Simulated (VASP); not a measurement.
# Density of states of InF₃

InF₃ in the trigonal space group R3̄c, a = 5.067 Å and c = 14.616 Å. Calculated in VASP with the LDA functional (a plane-wave cutoff of 520 eV and 11 × 11 × 11 k-points). The cell was relaxed with LDA. Zero is the top of the valence band.

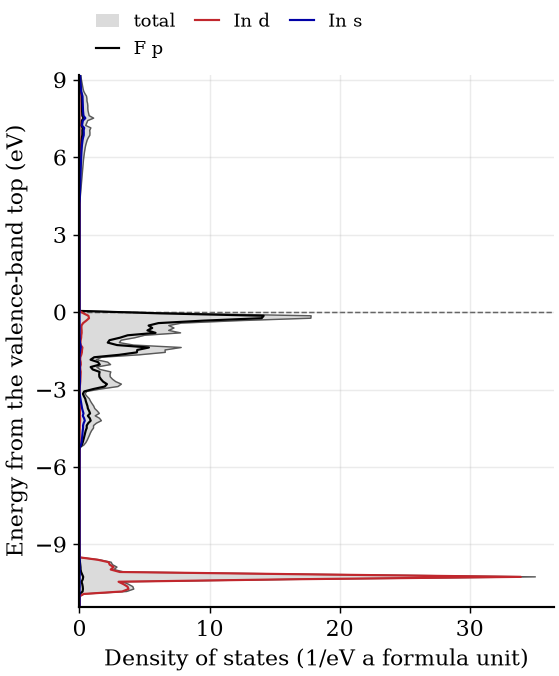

On the mesh of the run the filled and the empty states are 4.21 eV apart. The filled states reach without a break from zero down to about −5.2 eV and hold 18 electrons a formula unit; taken together they are mostly F p (about 70 %). The next group, from −10.9 to −9.6 eV, holds 10 electrons: almost all In d. LDA puts such filled d levels too high, by one to three eV. The run's other 6 electrons a formula unit lie deeper. In the first eV above the gap the states are mainly In s (about 40 %). Gaps from LDA tend to be too small. Just above the gap the states are so sparse that the curve seems empty up to about 5.4 eV. The curves by orbital and the shares of the total count only what lies inside spheres round the atoms; the rest lies between them. Spin–orbit coupling is left out.

Run time: 3.1 min on 2 MPI ranks of Intel Xeon 6975P-C (Granite Rapids), shared host (VASP, SCF and DOS, LDA, InF3, 8 atoms, k-mesh 11×11×11, cutoff 520 eV).
